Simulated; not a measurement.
**CH5NOSi: single points with varied inputs**

Aim: run CH5NOSi under a spread of inputs, and see what each costs and gives.

Method: the settings change from run to run; program: unnamed code, Gaussian basis.

### 1 The geometry

An earlier PBE0-D4 in a triple-zeta def2 set relaxation fixed the geometry.

9 atoms, charge 0, spin multiplicity 1.

Atoms are counted from 1 here; the program's logs count them from 0.

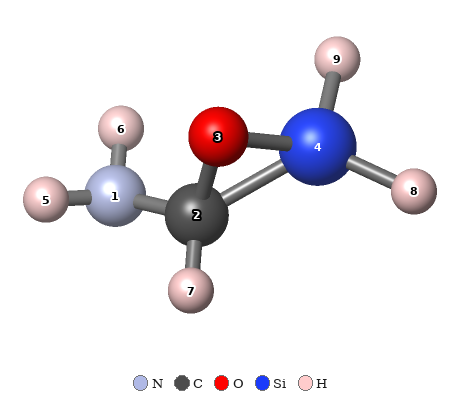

The geometry (nitrogen light blue, carbon dark grey, oxygen red, silicon blue, hydrogen pink); atoms are numbered from 1 in the order of the file.

### 2 r2SCANh/def2-SVP

Set apart from the defaults: atoms shaken by 0.08 Å, a point charge of -1.00 e beside it, D3(BJ) with three-body dispersion.

File in.yaml:

```yaml
crystal:
  periodic: [false, false, false]
  atoms:
    - {symbol: N, position_ang: [-0.602719, 1.443357, -0.145416]}
    - {symbol: C, position_ang: [-0.461355, -0.036208, -0.334088]}
    - {symbol: O, position_ang: [-0.538679, -1.032013, 0.778821]}
    - {symbol: Si, position_ang: [0.831562, -1.089192, 0.124207]}
    - {symbol: H, position_ang: [-1.453172, 1.757334, 0.150285]}
    - {symbol: H, position_ang: [0.113537, 1.720813, 0.583830]}
    - {symbol: H, position_ang: [-1.035138, -0.130398, -1.068679]}
    - {symbol: H, position_ang: [1.227847, -2.386075, -0.687501]}
    - {symbol: H, position_ang: [2.049310, -0.595756, 0.726757]}
basis:
  gaussian: {orbitals: def2-SVP, point_charges: [{charge: -1.00, position_ang: [5.981, -0.543, 0.984]}]}
hamiltonian: {xc: {name: r2SCANh}, dispersion: d3bjatm}
output: {forces: true}
```

Launch:

```sh
> dft run in.yaml --threads 2 --pin off --events-out ev --progress --plain --max-ram 4352MiB
```

The program printed, cut to the lines that bear on the results:

```text
Functional definition: r2SCANh
  name "r2SCANh"
  cite "Bursch, Neugebauer, Ehlert & Grimme, J. Chem. Phys. 156, 134105 (2022) doi:10.1063/5.0086040"
  cite "Furness, Kaplan, Ning, Perdew & Sun, J. Phys. Chem. Lett. 11, 8208 (2020) doi:10.1021/acs.jpclett.0c02405"
  cite "Furness, Kaplan, Ning, Perdew & Sun, J. Phys. Chem. Lett. 11, 9248 (2020) doi:10.1021/acs.jpclett.0c03077"
  parent r2scan
[...]
838 factors; integrals over basis functions are off by at most 1.2e-3 eV
[...]
mean field -12520.89692329 eV, -460.1344749623 hartree, gradient 1.4e-5 eV, S^2 0.000000; 0 other end points of the search recorded, 0 dependent functions left out
[...]
reference -12520.89693164 eV, -460.1344752692 hartree; 20, 20 occupied and 65, 65 virtual orbitals, 838 factors
Total energy: -12520.94162337 eV, -460.1361176599 hartree
Atom 0 at    -0.602719     1.443357    -0.145416 Å, force     5.717734    -2.740469     0.965701 eV/Å
Atom 1 at    -0.461355    -0.036208    -0.334088 Å, force     3.223939     5.408046     4.939755 eV/Å
Atom 2 at    -0.538679    -1.032013     0.778821 Å, force    -6.722743     0.574044     3.145595 eV/Å
Atom 3 at     0.831562    -1.089192     0.124207 Å, force     8.164914    -2.785353    -3.667469 eV/Å
Atom 4 at    -1.453172     1.757334     0.150285 Å, force    -3.356011     0.661365     1.143213 eV/Å
Atom 5 at     0.113537     1.720813     0.583830 Å, force    -1.159051     0.054992    -1.129714 eV/Å
Atom 6 at    -1.035138    -0.130398    -1.068679 Å, force    -5.708554    -2.531188    -6.621456 eV/Å
Atom 7 at     1.227847    -2.386075    -0.687501 Å, force    -0.555592     1.044978     0.627490 eV/Å
Atom 8 at     2.049310    -0.595756     0.726757 Å, force     0.454894     0.314157     0.599343 eV/Å
Dipole moment:     0.271068     0.115065     0.128422 e Å
```

Wall time 2.9 s (2 threads of Arm Neoverse V1, shared host).

Largest force 9.374 eV/Å, dipole 1.54 D.

### 3 RPA/def2-mTZVPP

Set apart from the defaults: charge -1, multiplicity 2, correlated electrons set to all, high accuracy.

File in.yaml:

```yaml
crystal:
  periodic: [false, false, false]
  atoms:
    - {symbol: N, position_ang: [-0.536908, 1.438465, -0.082015]}
    - {symbol: C, position_ang: [-0.462540, 0.077432, -0.396534]}
    - {symbol: O, position_ang: [-0.591105, -0.916826, 0.740615]}
    - {symbol: Si, position_ang: [0.892783, -1.049993, 0.021626]}
    - {symbol: H, position_ang: [-1.460120, 1.717426, 0.226513]}
    - {symbol: H, position_ang: [0.148947, 1.740362, 0.594661]}
    - {symbol: H, position_ang: [-1.165128, -0.198955, -1.180153]}
    - {symbol: H, position_ang: [1.199181, -2.285739, -0.735471]}
    - {symbol: H, position_ang: [2.063391, -0.568572, 0.793660]}
basis:
  gaussian: {orbitals: def2-mTZVPP}
total_charge: -1
magnetization: {spin_polarized: true, initial_magnetization: 1}
hamiltonian: {xc: {name: PBE0}}
correlation: {method: rpa, electrons: all}
accuracy: high
```

Same command.

The program printed, cut to the lines that bear on the results:

```text
Functional definition: PBE0
  name "PBE0"
  cite "Adamo & Barone, J. Chem. Phys. 110, 6158 (1999) doi:10.1063/1.478522"
  cite "Perdew, Burke & Ernzerhof, Phys. Rev. Lett. 77, 3865 (1996) doi:10.1103/PhysRevLett.77.3865"
  parent pbe
[...]
2473 factors; integrals over basis functions are off by at most 3.7e-9 eV
[...]
mean field -12524.38851224 eV, -460.2627884893 hartree, gradient 4.2e-8 eV, S^2 0.753221; 2 other end points of the search recorded, 0 dependent functions left out
reference -12488.82089626 eV, -458.9557027107 hartree; 21, 20 occupied and 98, 99 virtual orbitals, 2473 factors
Total energy: -12518.92812618 eV, -460.0621230028 hartree
```

It took 23 s on 2 threads of Arm Neoverse V1, shared host; peak memory 0.75 GiB.

⟨S²⟩ 0.753.

### 4 wPBEh/6-31G

This run has charge -1, multiplicity 2, restricted open-shell orbitals.

Edit in.yaml of step 3 so:

```diff
@@ -13,7 +13,5 @@
 basis:
-  gaussian: {orbitals: def2-mTZVPP}
+  gaussian: {orbitals: 6-31G}
 total_charge: -1
-magnetization: {spin_polarized: true, initial_magnetization: 1}
-hamiltonian: {xc: {name: PBE0}}
-correlation: {method: rpa, electrons: all}
-accuracy: high
+magnetization: {spin_polarized: false, initial_magnetization: 1}
+hamiltonian: {xc: {name: wPBEh}}
```

The command is unchanged.

The program printed, cut to the lines that bear on the results:

```text
Functional definition: wPBEh
  name "wPBEh"
  cite "Heyd, Scuseria & Ernzerhof, J. Chem. Phys. 118, 8207 (2003) doi:10.1063/1.1564060"
  cite "Krukau, Vydrov, Izmaylov & Scuseria, J. Chem. Phys. 125, 224106 (2006) doi:10.1063/1.2404663"
  cite "Heyd & Scuseria, J. Chem. Phys. 120, 7274 (2004) doi:10.1063/1.1668634"
  cite "Ernzerhof & Perdew, J. Chem. Phys. 109, 3313 (1998) doi:10.1063/1.476928"
  cite "Perdew, Burke & Ernzerhof, Phys. Rev. Lett. 77, 3865 (1996) doi:10.1103/PhysRevLett.77.3865"
  parent pbe
[...]
634 factors; integrals over basis functions are off by at most 2.1e-4 eV
101 factors; integrals over basis functions are off by at most 3.2e-7 eV
[...]
mean field -12519.22380559 eV, -460.0729890206 hartree, gradient 4.3e-5 eV, S^2 0.750000; 0 other end points of the search recorded, 0 dependent functions left out
reference -12519.22384083 eV, -460.0729903156 hartree; 21, 20 occupied and 29, 30 virtual orbitals, 634 factors
Total energy: -12519.22384083 eV, -460.0729903156 hartree
```

It took 1.6 s on 2 threads of Arm Neoverse V1, shared host.

### 5 r2SCANh/def2-TZVP

Set apart from the defaults: a grid of angular degree 23, D3(BJ) dispersion.

Edit in.yaml of step 4 so:

```diff
@@ -13,5 +13,4 @@
 basis:
-  gaussian: {orbitals: 6-31G}
-total_charge: -1
-magnetization: {spin_polarized: false, initial_magnetization: 1}
-hamiltonian: {xc: {name: wPBEh}}
+  gaussian: {orbitals: def2-TZVP, final_grid: {core_spheres: 8, valence_spheres: 7, degree: 23}}
+hamiltonian: {xc: {name: r2SCANh}, dispersion: d3bj}
+output: {forces: true}
```

Same command.

The program printed, cut to the lines that bear on the results:

```text
Warning: the engine holds no damping parameters fitted to this dispersion correction and functional, so the run takes those fitted to r2scanh beside the three-body term, which d3bj leaves out (hamiltonian.dispersion, under Limitations)
Functional definition: r2SCANh
  name "r2SCANh"
  cite "Bursch, Neugebauer, Ehlert & Grimme, J. Chem. Phys. 156, 134105 (2022) doi:10.1063/5.0086040"
  cite "Furness, Kaplan, Ning, Perdew & Sun, J. Phys. Chem. Lett. 11, 8208 (2020) doi:10.1021/acs.jpclett.0c02405"
  cite "Furness, Kaplan, Ning, Perdew & Sun, J. Phys. Chem. Lett. 11, 9248 (2020) doi:10.1021/acs.jpclett.0c03077"
  parent r2scan
[...]
958 factors; their error is unknown
[...]
mean field -12531.09500865 eV, -460.5092476865 hartree, gradient 1.6e-5 eV, S^2 0.000000; 0 other end points of the search recorded, 0 dependent functions left out
[...]
reference -12531.09501940 eV, -460.5092480818 hartree; 20, 20 occupied and 140, 140 virtual orbitals, 958 factors
Total energy: -12531.13983802 eV, -460.5108951357 hartree
Atom 0 at    -0.536908     1.438465    -0.082015 Å, force    -0.008758     0.063574     0.036257 eV/Å
Atom 1 at    -0.462540     0.077432    -0.396534 Å, force     0.031507     0.081084    -0.245682 eV/Å
Atom 2 at    -0.591105    -0.916826     0.740615 Å, force     0.018392    -0.145338     0.153966 eV/Å
Atom 3 at     0.892783    -1.049993     0.021626 Å, force     0.008965    -0.011754     0.013087 eV/Å
Atom 4 at    -1.460120     1.717426     0.226513 Å, force     0.027344    -0.015553    -0.001627 eV/Å
Atom 5 at     0.148947     1.740362     0.594661 Å, force    -0.027482    -0.016154    -0.015673 eV/Å
Atom 6 at    -1.165128    -0.198955    -1.180153 Å, force     0.015273     0.016424     0.050608 eV/Å
Atom 7 at     1.199181    -2.285739    -0.735471 Å, force    -0.014958     0.045932     0.034327 eV/Å
Atom 8 at     2.063391    -0.568572     0.793660 Å, force    -0.050283    -0.018215    -0.025263 eV/Å
Dipole moment:     0.174962     0.100374    -0.025068 e Å
```

Run time: 3 s. Hardware: 2 threads of Arm Neoverse V1, shared host.

Largest force 0.261 eV/Å, dipole 0.98 D.

### 6 wB97X-V/cc-pVDZ

Options: a grid of angular degree 11, a point charge of 1.00 e beside it.

Edit in.yaml of step 5 so:

```diff
@@ -13,4 +13,4 @@
 basis:
-  gaussian: {orbitals: def2-TZVP, final_grid: {core_spheres: 8, valence_spheres: 7, degree: 23}}
-hamiltonian: {xc: {name: r2SCANh}, dispersion: d3bj}
+  gaussian: {orbitals: cc-pVDZ, final_grid: {core_spheres: 5, valence_spheres: 4, degree: 11}, point_charges: [{charge: 1.00, position_ang: [6.381, -0.470, 0.554]}]}
+hamiltonian: {xc: {name: wB97X-V}}
 output: {forces: true}
```

Launched as before.

The program printed, cut to the lines that bear on the results:

```text
Functional definition: wB97X-V
  name "wB97X-V"
  cite "Mardirossian & Head-Gordon, Phys. Chem. Chem. Phys. 16, 9904 (2014) doi:10.1039/C3CP54374A"
  cite "Becke, J. Chem. Phys. 107, 8554 (1997) doi:10.1063/1.475007"
  cite "Vydrov & Van Voorhis, J. Chem. Phys. 133, 244103 (2010) doi:10.1063/1.3521275"
[...]
      + integral(e_c_pw_opposite_spin*poly(b97_u_opposite, cos0, cos1)) + vv10(b, c)
792 factors; integrals over basis functions are off by at most 1.1e-3 eV
257 factors; integrals over basis functions are off by at most 7.8e-6 eV
[...]
mean field -12529.43688086 eV, -460.4483126144 hartree, gradient 4.3e-5 eV, S^2 0.000000; 0 other end points of the search recorded, 0 dependent functions left out
[...]
reference -12529.43687972 eV, -460.4483125725 hartree; 20, 20 occupied and 65, 65 virtual orbitals, 792 factors
Total energy: -12529.43687972 eV, -460.4483125725 hartree
Atom 0 at    -0.536908     1.438465    -0.082015 Å, force     0.163011     0.159246    -0.350148 eV/Å
Atom 1 at    -0.462540     0.077432    -0.396534 Å, force    -0.077621     0.063323     0.086727 eV/Å
Atom 2 at    -0.591105    -0.916826     0.740615 Å, force    -0.971068     0.062183     0.551692 eV/Å
Atom 3 at     0.892783    -1.049993     0.021626 Å, force     0.721764    -0.295328    -0.526710 eV/Å
Atom 4 at    -1.460120     1.717426     0.226513 Å, force    -0.270451     0.086717     0.151816 eV/Å
Atom 5 at     0.148947     1.740362     0.594661 Å, force     0.158505     0.092256     0.264456 eV/Å
Atom 6 at    -1.165128    -0.198955    -1.180153 Å, force    -0.185273    -0.140024    -0.245574 eV/Å
Atom 7 at     1.199181    -2.285739    -0.735471 Å, force     0.152820    -0.127997    -0.076972 eV/Å
Atom 8 at     2.063391    -0.568572     0.793660 Å, force     0.317428     0.100426     0.135847 eV/Å
Dipole moment:    -0.009120     0.148737    -0.081502 e Å
```

Wall time 3.4 s (2 threads of Arm Neoverse V1, shared host).

Largest force 1.119 eV/Å, dipole 0.82 D.

### 7 LC-wPBE/def2-TZVP

Set apart from the defaults: finite nuclei, relativity set to none.

Edit in.yaml of step 6 so:

```diff
@@ -13,4 +13,4 @@
 basis:
-  gaussian: {orbitals: cc-pVDZ, final_grid: {core_spheres: 5, valence_spheres: 4, degree: 11}, point_charges: [{charge: 1.00, position_ang: [6.381, -0.470, 0.554]}]}
-hamiltonian: {xc: {name: wB97X-V}}
+  gaussian: {orbitals: def2-TZVP, nuclear_model: gaussian}
+hamiltonian: {xc: {name: LC-wPBE}, pseudopotentials: {relativity: none}}
 output: {forces: true}
```

Launched as before.

The program printed, cut to the lines that bear on the results:

```text
Functional definition: LC-wPBE
  name "LC-wPBE"
  cite "Vydrov & Scuseria, J. Chem. Phys. 125, 234109 (2006) doi:10.1063/1.2409292"
  cite "Heyd & Scuseria, J. Chem. Phys. 120, 7274 (2004) doi:10.1063/1.1668634"
  cite "Ernzerhof & Perdew, J. Chem. Phys. 109, 3313 (1998) doi:10.1063/1.476928"
  cite "Perdew, Burke & Ernzerhof, Phys. Rev. Lett. 77, 3865 (1996) doi:10.1103/PhysRevLett.77.3865"
  parent pbe
[...]
958 factors; their error is unknown
336 factors; integrals over basis functions are off by at most 1.7e-5 eV
[...]
mean field -12529.32323809 eV, -460.4441363195 hartree, gradient 2.8e-5 eV, S^2 0.000000; 0 other end points of the search recorded, 0 dependent functions left out
[...]
reference -12529.32323810 eV, -460.4441363197 hartree; 20, 20 occupied and 140, 140 virtual orbitals, 958 factors
Total energy: -12529.32323810 eV, -460.4441363197 hartree
Atom 0 at    -0.536908     1.438465    -0.082015 Å, force    -0.059322     0.060943     0.185212 eV/Å
Atom 1 at    -0.462540     0.077432    -0.396534 Å, force     0.183898    -0.359600     0.033144 eV/Å
Atom 2 at    -0.591105    -0.916826     0.740615 Å, force     0.120065     0.147995    -0.170757 eV/Å
Atom 3 at     0.892783    -1.049993     0.021626 Å, force    -0.229174     0.101975     0.034416 eV/Å
Atom 4 at    -1.460120     1.717426     0.226513 Å, force     0.044579    -0.011916    -0.049327 eV/Å
Atom 5 at     0.148947     1.740362     0.594661 Å, force    -0.000014     0.001412    -0.047236 eV/Å
Atom 6 at    -1.165128    -0.198955    -1.180153 Å, force     0.018492     0.000107     0.035632 eV/Å
Atom 7 at     1.199181    -2.285739    -0.735471 Å, force    -0.014673     0.086094     0.037685 eV/Å
Atom 8 at     2.063391    -0.568572     0.793660 Å, force    -0.063852    -0.027011    -0.058769 eV/Å
Dipole moment:     0.214687     0.075817    -0.035525 e Å
```

It took 3 s on 2 threads of Arm Neoverse V1, shared host.

Largest force 0.405 eV/Å, dipole 1.11 D.

### 8 wPBEh/6-31G*

Options: finite nuclei, high accuracy.

Edit in.yaml of step 7 so:

```diff
@@ -13,4 +13,4 @@
 basis:
-  gaussian: {orbitals: def2-TZVP, nuclear_model: gaussian}
-hamiltonian: {xc: {name: LC-wPBE}, pseudopotentials: {relativity: none}}
-output: {forces: true}
+  gaussian: {orbitals: "6-31G*", nuclear_model: gaussian}
+hamiltonian: {xc: {name: wPBEh}}
+accuracy: high
```

Same command.

The program printed, cut to the lines that bear on the results:

```text
Functional definition: wPBEh
  name "wPBEh"
  cite "Heyd, Scuseria & Ernzerhof, J. Chem. Phys. 118, 8207 (2003) doi:10.1063/1.1564060"
  cite "Krukau, Vydrov, Izmaylov & Scuseria, J. Chem. Phys. 125, 224106 (2006) doi:10.1063/1.2404663"
  cite "Heyd & Scuseria, J. Chem. Phys. 120, 7274 (2004) doi:10.1063/1.1668634"
  cite "Ernzerhof & Perdew, J. Chem. Phys. 109, 3313 (1998) doi:10.1063/1.476928"
  cite "Perdew, Burke & Ernzerhof, Phys. Rev. Lett. 77, 3865 (1996) doi:10.1103/PhysRevLett.77.3865"
  parent pbe
[...]
1707 factors; integrals over basis functions are off by at most 3.6e-9 eV
95 factors; integrals over basis functions are off by at most 1.9e-9 eV
[...]
mean field -12523.90899147 eV, -460.2451664261 hartree, gradient 8.8e-8 eV, S^2 0.000000; 0 other end points of the search recorded, 0 dependent functions left out
reference -12523.90899467 eV, -460.2451665439 hartree; 20, 20 occupied and 54, 54 virtual orbitals, 1707 factors
Total energy: -12523.90899467 eV, -460.2451665439 hartree
```

Wall time 3.6 s (2 threads of Arm Neoverse V1, shared host).

### 9 r2SCAN/def2-TZVPP

Options: charge -1, multiplicity 2, D4 dispersion.

Edit in.yaml of step 8 so:

```diff
@@ -13,4 +13,5 @@
 basis:
-  gaussian: {orbitals: "6-31G*", nuclear_model: gaussian}
-hamiltonian: {xc: {name: wPBEh}}
-accuracy: high
+  gaussian: {orbitals: def2-TZVPP}
+total_charge: -1
+magnetization: {spin_polarized: true, initial_magnetization: 1}
+hamiltonian: {xc: {name: r2SCAN}, dispersion: d4}
```

Launched as before.

The program printed:

```text
Functional definition: r2SCAN
  name "r2SCAN"
  cite "Furness, Kaplan, Ning, Perdew & Sun, J. Phys. Chem. Lett. 11, 8208 (2020) doi:10.1021/acs.jpclett.0c02405"
  cite "Furness, Kaplan, Ning, Perdew & Sun, J. Phys. Chem. Lett. 11, 9248 (2020) doi:10.1021/acs.jpclett.0c03077"
  parent r2scan
  parameter k0 = 0.174
  parameter k1 = 0.065
  parameter a1 = 4.9479
  exchange = r2scan_x(k0 = k0, k1 = k1, a1 = a1)
  correlation = r2scan_c
1069 factors; their error is unknown
mean field evaluation 1: about -12527.1760 eV, gradient 2.7e1 eV
mean field evaluation 2: about -12524.3415 eV, gradient 3.8e1 eV
mean field evaluation 4: about -12530.3913 eV, gradient 1.4e0 eV
mean field evaluation 8: about -12530.3715 eV, gradient 3.1e-1 eV
mean field evaluation 16: about -12530.3717 eV, gradient 9.4e-5 eV
mean field -12530.37170299 eV, -460.4826666940 hartree, gradient 5.1e-5 eV, S^2 0.755778; 1 other end points of the search recorded, 0 dependent functions left out
reference -12530.37171810 eV, -460.4826672493 hartree; 21, 20 occupied and 184, 185 virtual orbitals, 1069 factors
Total energy: -12530.41868870 eV, -460.4843933868 hartree
```

Run time: 12 s. Hardware: 2 threads of Arm Neoverse V1, shared host.

⟨S²⟩ 0.756.

### 10 r2SCAN/def2-TZVPP

Set apart from the defaults: density fitting with cc-pVTZ-jkfit, D4 dispersion.

Edit in.yaml of step 9 so:

```diff
@@ -13,5 +13,3 @@
 basis:
-  gaussian: {orbitals: def2-TZVPP}
-total_charge: -1
-magnetization: {spin_polarized: true, initial_magnetization: 1}
+  gaussian: {orbitals: def2-TZVPP, fitting: {mean_field: cc-pVTZ-jkfit}}
 hamiltonian: {xc: {name: r2SCAN}, dispersion: d4}
```

The command is unchanged.

The program printed:

```text
Functional definition: r2SCAN
  name "r2SCAN"
  cite "Furness, Kaplan, Ning, Perdew & Sun, J. Phys. Chem. Lett. 11, 8208 (2020) doi:10.1021/acs.jpclett.0c02405"
  cite "Furness, Kaplan, Ning, Perdew & Sun, J. Phys. Chem. Lett. 11, 9248 (2020) doi:10.1021/acs.jpclett.0c03077"
  parent r2scan
  parameter k0 = 0.174
  parameter k1 = 0.065
  parameter a1 = 4.9479
  exchange = r2scan_x(k0 = k0, k1 = k1, a1 = a1)
  correlation = r2scan_c
508 factors; integrals over basis functions are off by at most 9.9e-1 eV
mean field evaluation 1: about -12521.2574 eV, gradient 7.2e1 eV
mean field evaluation 2: about -12478.7614 eV, gradient 1.5e2 eV
mean field evaluation 4: about -12530.9570 eV, gradient 1.8e1 eV
mean field evaluation 8: about -12531.5136 eV, gradient 1.0e-1 eV
mean field evaluation 16: about -12531.5136 eV, gradient 5.2e-5 eV
mean field -12531.51360721 eV, -460.5246309000 hartree, gradient 5.2e-5 eV, S^2 0.000000; 0 other end points of the search recorded, 0 dependent functions left out
reference -12531.51361876 eV, -460.5246313245 hartree; 20, 20 occupied and 185, 185 virtual orbitals, 508 factors
Total energy: -12531.55104039 eV, -460.5260065438 hartree
```

Run time: 4.1 s. Hardware: 2 threads of Arm Neoverse V1, shared host.

### 11 The runs in one table

| level | charge | multiplicity | geometry | functions | energy (eV) | time |
| --- | --- | --- | --- | --- | --- | --- |
| r2SCANh/def2-SVP | 0 | 1 | shaken, point charge | 85 | -12520.942 | 2.9 s |
| RPA/def2-mTZVPP | -1 | 2 | relaxed | 119 | -12518.928 | 23 s |
| wPBEh/6-31G | -1 | 2 | relaxed | 50 | -12519.224 | 1.6 s |
| r2SCANh/def2-TZVP | 0 | 1 | relaxed | 160 | -12531.140 | 3 s |
| wB97X-V/cc-pVDZ | 0 | 1 | relaxed, point charge | 85 | -12529.437 | 3.4 s |
| LC-wPBE/def2-TZVP | 0 | 1 | relaxed | 160 | -12529.323 | 3 s |
| wPBEh/6-31G* | 0 | 1 | relaxed | 74 | -12523.909 | 3.6 s |
| r2SCAN/def2-TZVPP | -1 | 2 | relaxed | 205 | -12530.419 | 12 s |
| r2SCAN/def2-TZVPP | 0 | 1 | relaxed | 205 | -12531.551 | 4.1 s |

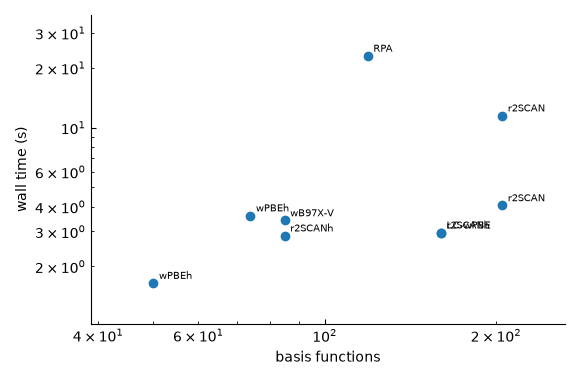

Wall time against the number of basis functions (shared host).

### 12 Summary of results

| quantity | value |
| --- | --- |
| runs | 9 |
| quickest | wPBEh/6-31G, 1.6 s |
| slowest | RPA/def2-mTZVPP, 23 s |
| spread of total energies, same state and geometry | 7.6 eV |
| dipole, same state and geometry | 0.98 to 1.11 D |

RPA/def2-mTZVPP took 14 times as long as wPBEh/6-31G. The jobs differ in tasks and options as well as level. The totals spread over 8 eV; they can't be compared across methods or bases. At the PBE0-D4/def2-TZVP geometry and in the same state, runs without warnings or point charges leave forces up to 0.41 eV/Å (LC-wPBE/def2-TZVP).
